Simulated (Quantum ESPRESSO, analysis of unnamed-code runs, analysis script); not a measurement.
# V_O in Li2O (Fm-3m): levels and formation energies (Quantum ESPRESSO)

Aim: transition levels and formation energies of V_O in Li2O (Fm-3m), from a cell of 81 host atoms with 1 O taken out.

Program: Quantum ESPRESSO 7.5. Level of theory: Quantum ESPRESSO plane-wave DFT, PBEsol, GBRV 1.5 PBEsol potentials. Results are calculated unless marked as measured.

**1. The structure**

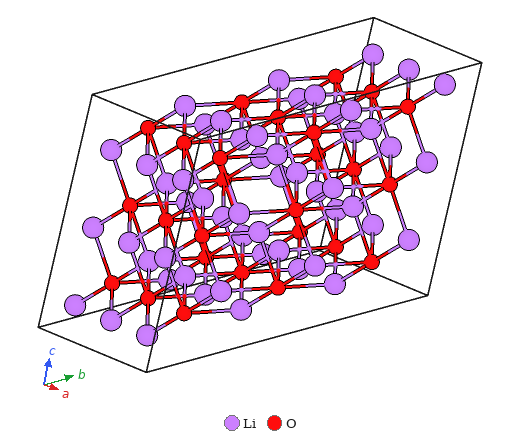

The starting structure, seen slightly off an axis (lithium purple, oxygen red).

The cell holds 80 atoms: 54 Li and 26 O. Cell: a = 9.855 Å, b = 9.855 Å, c = 9.855 Å, α = 60.0°, β = 60.0°, γ = 60.0°. It derives from Li2O (space group Fm-3m). Nearest the centre at fractional (0.667, 0.333, 0.667): Li31 at 2.01 Å, Li44 at 2.01 Å, Li40 at 2.01 Å, Li58 at 2.01 Å, Li62 at 2.01 Å, Li34 at 2.01 Å, Li71 at 2.01 Å, Li68 at 2.01 Å.

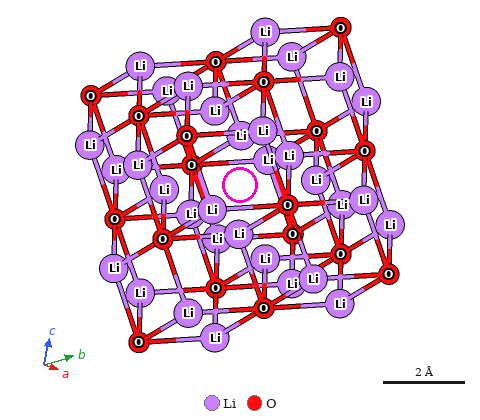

The atoms within 5 Å of the centre. A ring marks the centre wherever it is empty.

As a file:

```xyz
80
Lattice="0.0000 6.9688 6.9688 6.9688 0.0000 6.9688 6.9688 6.9688 0.0000" Properties=species:S:1:pos:R:3 pbc="T T T"
Li    3.4844    3.4844    3.4844
Li    1.1615    1.1615    1.1615
O     0.0000    0.0000    0.0000
Li    5.8073    5.8073    3.4844
Li    3.4844    3.4844    1.1615
O     2.3229    2.3229    0.0000
Li    8.1303    8.1303    3.4844
Li    5.8073    5.8073    1.1615
O     4.6459    4.6459    0.0000
Li    5.8073    3.4844    5.8073
Li    3.4844    1.1615    3.4844
O     2.3229    0.0000    2.3229
Li    8.1303    5.8073    5.8073
Li    5.8073    3.4844    3.4844
O     4.6459    2.3229    2.3229
Li   10.4532    8.1303    5.8073
Li    8.1303    5.8073    3.4844
O     6.9688    4.6459    2.3229
Li    8.1303    3.4844    8.1303
Li    5.8073    1.1615    5.8073
O     4.6459    0.0000    4.6459
Li   10.4532    5.8073    8.1303
Li    8.1303    3.4844    5.8073
O     6.9688    2.3229    4.6459
Li   12.7761    8.1303    8.1303
Li   10.4532    5.8073    5.8073
O     9.2917    4.6459    4.6459
Li    3.4844    5.8073    5.8073
Li    1.1615    3.4844    3.4844
O     0.0000    2.3229    2.3229
Li    5.8073    8.1303    5.8073
Li    3.4844    5.8073    3.4844
O     2.3229    4.6459    2.3229
Li    8.1303   10.4532    5.8073
Li    5.8073    8.1303    3.4844
O     4.6459    6.9688    2.3229
Li    5.8073    5.8073    8.1303
Li    3.4844    3.4844    5.8073
O     2.3229    2.3229    4.6459
Li    8.1303    8.1303    8.1303
Li    5.8073    5.8073    5.8073
O     4.6459    4.6459    4.6459
Li   10.4532   10.4532    8.1303
Li    8.1303    8.1303    5.8073
O     6.9688    6.9688    4.6459
Li    8.1303    5.8073   10.4532
Li    5.8073    3.4844    8.1303
O     4.6459    2.3229    6.9688
Li   10.4532    8.1303   10.4532
Li    8.1303    5.8073    8.1303
O     6.9688    4.6459    6.9688
Li   12.7761   10.4532   10.4532
Li   10.4532    8.1303    8.1303
O     9.2917    6.9688    6.9688
Li    3.4844    8.1303    8.1303
Li    1.1615    5.8073    5.8073
O     0.0000    4.6459    4.6459
Li    5.8073   10.4532    8.1303
Li    3.4844    8.1303    5.8073
O     2.3229    6.9688    4.6459
Li    8.1303   12.7761    8.1303
Li    5.8073   10.4532    5.8073
O     4.6459    9.2917    4.6459
Li    5.8073    8.1303   10.4532
Li    3.4844    5.8073    8.1303
O     2.3229    4.6459    6.9688
Li    8.1303   10.4532   10.4532
Li    5.8073    8.1303    8.1303
O     4.6459    6.9688    6.9688
Li   10.4532   12.7761   10.4532
Li    8.1303   10.4532    8.1303
Li    8.1303    8.1303   12.7761
Li    5.8073    5.8073   10.4532
O     4.6459    4.6459    9.2917
Li   10.4532   10.4532   12.7761
Li    8.1303    8.1303   10.4532
O     6.9688    6.9688    9.2917
Li   12.7761   12.7761   12.7761
Li   10.4532   10.4532   10.4532
O     9.2917    9.2917    9.2917
```

The host's dielectric constants go in as inputs: 2.94 for the electrons alone, 7.43 with the ions, from a response run on this crystal (DFPT, PBEsol, ph.x of Quantum ESPRESSO) at that run's own cell.

The relaxed host is scaled by +1.4 % along all axes; the dielectric constants are those of the unstrained host.

The cell's shortest repeat is 9.9 Å.

**2. Quantum ESPRESSO: the charge states**

Each charge needs its own total energy at its own relaxed structure. These runs start from structures relaxed at a lower cutoff in the same cell. A uniform background keeps charged cells neutral.

Method: Quantum ESPRESSO plane-wave DFT, PBEsol, GBRV 1.5 PBEsol potentials. One state in full; the table below says how the others differ.

pw.in reads:

```
&CONTROL
  calculation = 'relax'
  prefix = 'pwscf'
  outdir = './tmp'
  pseudo_dir = './pseudo'
  tprnfor = .true.
  disk_io = 'low'
  nstep = 70
  forc_conv_thr = 0.00097
  etot_conv_thr = 0.0001
/
&SYSTEM
  ibrav = 0
  nat = 80
  ntyp = 2
  ecutwfc = 40
  ecutrho = 324
  nbnd = 162
  occupations = 'fixed'
  tot_charge = 2
  nosym = .true.
/
&ELECTRONS
  conv_thr = 8d-08
  electron_maxstep = 100
  mixing_beta = 0.5
/
&IONS
  ion_dynamics = 'bfgs'
/
ATOMIC_SPECIES
Li     6.9400 li_pbesol_v1.4.uspp.F.UPF
O     15.9990 o_pbesol_v1.2.uspp.F.UPF
CELL_PARAMETERS angstrom
   0.0000000000    6.9688021260    6.9688021260
   6.9688021260    0.0000000000    6.9688021260
   6.9688021260    6.9688021260    0.0000000000
ATOMIC_POSITIONS crystal
Li     0.2509949421    0.2488659108    0.2507523537
Li     0.0848347677    0.0794422980    0.0848464134
[... 28 atom lines left out ...]
Li     0.5697471269    0.2357788673    0.5691928837
[... 2 atom lines left out ...]
Li     0.5694233834    0.2367619979    0.9581036401
[... 5 atom lines left out ...]
Li     0.5698364683    0.6245171952    0.5693860925
[... 3 atom lines left out ...]
Li     0.3750096224    0.4303177953    0.7644188823
O      0.3354935160    0.3331061793    0.6667345681
[... 8 atom lines left out ...]
O      0.3354042644    0.6646639056    0.6667801925
[... 2 atom lines left out ...]
O      0.6670575077    0.0021596928   -0.0020934672
Li     0.9596464673    0.2357179728    0.5693572388
[... 3 atom lines left out ...]
Li     0.7646084934    0.0421193281    0.7633771013
[... 5 atom lines left out ...]
Li     0.7648136869    0.4304701347    0.3751535003
O      0.6670988137    0.3332735634    0.3352714523
[... 1 atom line left out ...]
Li     0.7646716114    0.4312076366    0.7643653288
[... 8 atom lines left out ...]
O      0.6671353794    0.6648569588    0.6667784429
K_POINTS crystal
1
0.25 0.25 0.25 1.0
```

pp_potential.in reads:

```
&INPUTPP
  prefix = 'pwscf'
  outdir = './tmp'
  filplot = 'potential.dat'
  plot_num = 11
/
&PLOT
  nfile = 1
  filepp(1) = 'potential.dat'
  iflag = 3
  output_format = 6
  fileout = 'potential.cube'
/
```

Started as:

```
$ OMP_NUM_THREADS=1 mpirun -n 4 pw.x -in pw.in > pw.out
$ OMP_NUM_THREADS=1 mpirun -n 4 pp.x -in pp_potential.in > pp_potential.out
```

What it wrote:

```text
[shortened: banners, details of potentials and solvers, and blank lines are left out]
     one sub-group per band group will be used
     scalapack distributed-memory algorithm (size of sub-group:  2*  2 procs)
     bravais-lattice index     =            0
     lattice parameter (alat)  =      18.6240  a.u.
     unit-cell volume          =    4567.7360 (a.u.)^3
     number of atoms/cell      =           80
     number of atomic types    =            2
     number of electrons       =       316.00
     number of Kohn-Sham states=          162
     kinetic-energy cutoff     =      40.0000  Ry
     charge density cutoff     =     324.0000  Ry
     scf convergence threshold =      8.0E-08
     mixing beta               =       0.5000
     number of iterations used =            8  plain     mixing
     energy convergence thresh.=      1.0E-04
     force convergence thresh. =      9.7E-04
     Exchange-correlation= SLA  PW   PSX  PSC
                           (   1   4  10   8   0   0   0)
     nstep                     =           70
     crystal axes: (cart. coord. in units of alat)
               a(1) = (   0.000000   0.707107   0.707107 )
               a(2) = (   0.707107   0.000000   0.707107 )
               a(3) = (   0.707107   0.707107   0.000000 )
     PseudoPot. # 1 for Li read from file:
     li_pbesol_v1.4.uspp.F.UPF
     Pseudo is Ultrasoft, Zval =  3.0
     PseudoPot. # 2 for O  read from file:
     o_pbesol_v1.2.uspp.F.UPF
     Pseudo is Ultrasoft + core correction, Zval =  6.0
[...]
atomic species   valence    mass     pseudopotential
     Li                3.00     6.94000     Li( 1.00)
     O                 6.00    15.99900     O ( 1.00)
[...]
k = 0.1768 0.1768 0.1768 ( 19528 PWs)   bands (ev):
   -39.9807 -39.9665 -39.9618 -39.9582 -39.9495 -39.9445 -39.9417 -39.9293
[...]
highest occupied, lowest unoccupied level (ev):     2.4380    5.1829
!    total energy              =   -1621.42592154 Ry
     estimated scf accuracy    <       0.00000004 Ry
[...]
convergence has been achieved in  11 iterations
     Forces acting on atoms (cartesian axes, Ry/au):
     atom    1 type  1   force =     0.00007894   -0.00043678    0.00004033
[...]
Total force =     0.005145     Total SCF correction =     0.000214
[...]
number of scf cycles    =   1
     number of bfgs steps    =   0
     energy             new  =   -1621.4259215430 Ry
     new trust radius        =       0.0014413219 bohr
[...]
ATOMIC_POSITIONS (crystal)
Li               0.2509768927        0.2488870225        0.2507372363
[...]
Self-consistent Calculation
[...]
k = 0.1768 0.1768 0.1768 ( 19528 PWs)   bands (ev):
   -39.9799 -39.9651 -39.9613 -39.9581 -39.9483 -39.9441 -39.9418 -39.9289
[...]
highest occupied, lowest unoccupied level (ev):     2.4379    5.1843
!    total energy              =   -1621.42596679 Ry
[...]
convergence has been achieved in   6 iterations
     Forces acting on atoms (cartesian axes, Ry/au):
     atom    1 type  1   force =     0.00006735   -0.00026185    0.00005593
[...]
Total force =     0.003337     Total SCF correction =     0.000016
[...]
bfgs converged in   3 scf cycles and   2 bfgs steps
[...]
End of BFGS Geometry Optimization
     Final energy             =   -1621.4259667851 Ry
[...]
ATOMIC_POSITIONS (crystal)
Li               0.2509579414        0.2489104132        0.2507215283
[...]
JOB DONE.
```

It took 2.2 min on 4 MPI ranks of Arm Neoverse V2, shared host; peak memory 1.6 GiB.

The runs, on 4 MPI ranks of Arm Neoverse V2, shared host:

```
charge  moment held (μB)                k-points  occupations    outcome  force calls  largest force component (eV/Å)     time
    +2           no spin  one point at (¼, ¼, ¼)        fixed  converged            3                           0.020  2.2 min
     0           no spin  one point at (¼, ¼, ¼)        fixed  converged            2                           0.023     97 s
    +1                 1  one point at (¼, ¼, ¼)        fixed  converged            2                           0.022  3.9 min
```

**3. Corrections and levels**

A charged cell interacts with its periodic copies and the background. The energy of a point charge, screened by the host's static dielectric constant, removes the leading part. The potential at far atoms (Gaussian weight of 0.7 Å), less the host's and less the model's, gives a shift, which enters times the charge.

The host is the defect-free supercell at the same k-points; band edges come from the unit cell, dense mesh. Chemical potentials: Li (bcc) and O (O2 molecule), in the same program.

Quantum ESPRESSO, by state, in eV:

| charge | moment (μB) | energy over the host, electrons at the valence top | point-charge term | shift at far sites | its spread | correction |
| --- | --- | --- | --- | --- | --- | --- |
| +2 | 0 | 438.201 | 1.276 | -0.210 | 0.085 | 0.855 |
| 0 | 0 | 442.918 | 0.000 | -0.140 | 0.031 | 0.000 |
| +1 | 1 | 440.213 | 0.319 | -0.156 | 0.048 | 0.163 |

Potentials at atomic sites for charge +2, some of the atoms:

```
atom  distance from the model charge, at the starting site (Å)  potential less the host's (eV)  point-charge model (eV)
Li40                                                     2.344                          -0.394                   -0.446
Li31                                                     2.350                          -0.401                   -0.442
 O45                                                     3.265                          -0.141                   -0.044
 O80                                                     3.270                          -0.140                   -0.042
Li41                                                     3.904                          -0.097                    0.104
Li37                                                     3.907                          -0.096                    0.104
Li16                                                     3.909                          -0.097                    0.104
 Li7                                                     3.912                          -0.097                    0.105
Li75                                                     3.913                          -0.098                    0.105
 O30                                                     4.664                          -0.182                    0.216
Li17                                                     5.059                           0.040                    0.178
Li79                                                     5.063                           0.043                    0.178
Li28                                                     5.064                           0.041                    0.178
 O36                                                     5.688                           0.003                    0.215
Li32                                                     6.031                           0.083                    0.223
Li25                                                     6.042                          -0.079                    0.264
```

Levels between the charges obtained, the lowest state of each, in eV from the valence top:

```
  level  corrected  uncorrected
(+2/+1)      1.320        2.012
 (+1/0)      2.543        2.705
```

Limit set by the element alone; other compounds of these elements are not counted. Chemical potentials from the elements' reference states: Li 0.00 eV, O -5.63 eV. Formation energy by charge state (Li-rich; gap 4.81 eV):

```csv
charge,at valence top (eV),at conduction bottom (eV),correction included (eV)
+2,-3.02,6.60,0.85
+1,-1.70,3.11,0.16
0,0.84,0.84,0.00
```

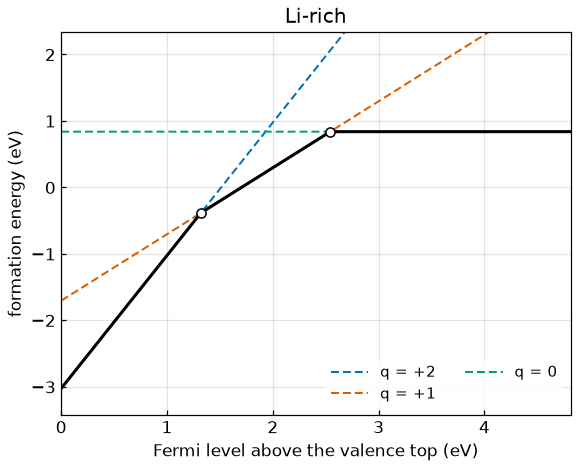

Formation energy against Fermi level; the thick line follows the lowest charge state and circles mark the transition levels.

Limit set by the element alone; other compounds of these elements are not counted. Chemical potentials from the elements' reference states: O 0.00 eV, Li -2.81 eV. Formation energy by charge state (O-rich; gap 4.81 eV):

```csv
charge,at valence top (eV),at conduction bottom (eV),correction included (eV)
+2,2.61,12.23,0.85
+1,3.93,8.74,0.16
0,6.47,6.47,0.00
```

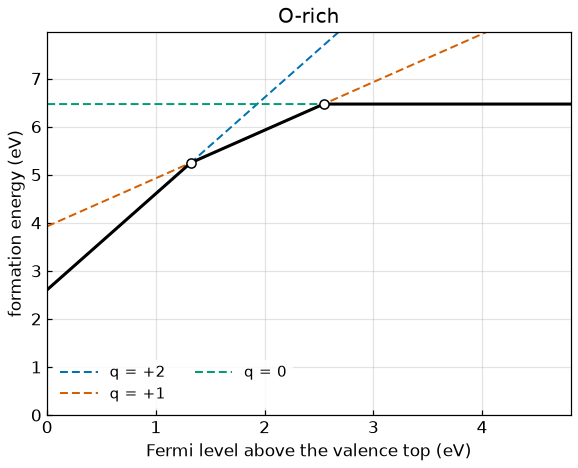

Formation energy against Fermi level; the thick line follows the lowest charge state and circles mark the transition levels.

**4. Outcome**

```
gap of the host                                                                                            : 4.81 eV
level (plus 2/plus 1)                                                                                      : 1.32 eV above the valence top
level (plus 1/0)                                                                                           : 2.54 eV above the valence top
formation energy at charge plus 2, Fermi level at the valence top, the exchanged atoms from their elements : 2.61 eV
formation energy at charge plus 1, Fermi level at the valence top, the exchanged atoms from their elements : 3.93 eV
formation energy at charge 0, Fermi level at the valence top, the exchanged atoms from their elements      : 6.47 eV
```

With Quantum ESPRESSO, V_O has (+2/+1) at 1.32 and (+1/0) at 2.54 eV above the valence top, in a gap of 4.81 eV (charges 0 to +2 were run). The largest correction, 0.855 eV at charge +2, is 1.276 eV from the point charge and -0.421 eV from the shift. The cell is strained by 1.40 % along each axis, and the dielectric constants are those of the unstrained crystal. The potential shift scatters over the far sites; times the charge that is up to 0.17 eV, a measure of how far the corrections hold. Under Li-rich conditions the lowest formation energy of the charges run is negative for Fermi levels from 0.00 to 1.70 eV. The elemental reference is the O2 molecule, taken at 0 K, with no correction of the binding and no zero-point energy. Keep in mind: one k-point off the zone centre stands for the whole zone; PBEsol makes the gap too small and tends to spread out bound carriers.

[Logs are printed without paths, hosts, clocks, repeated set-up lines and the standing remarks that a program may print on its own settings, such as how far it seeks lower states.]

[Hosts, paths, dates, database ids (printed as entryN), source tags and the programs' standing remarks are cut or masked in the printed files.]

[Where a table of states has a column of steps, it counts the stored structures, which are thinned; the runs took as many ionic steps or more.]

[For some hosts the program warned that the k-mesh of the response run may be too coarse for force constants and the static dielectric constant; such warnings are not shown here.]
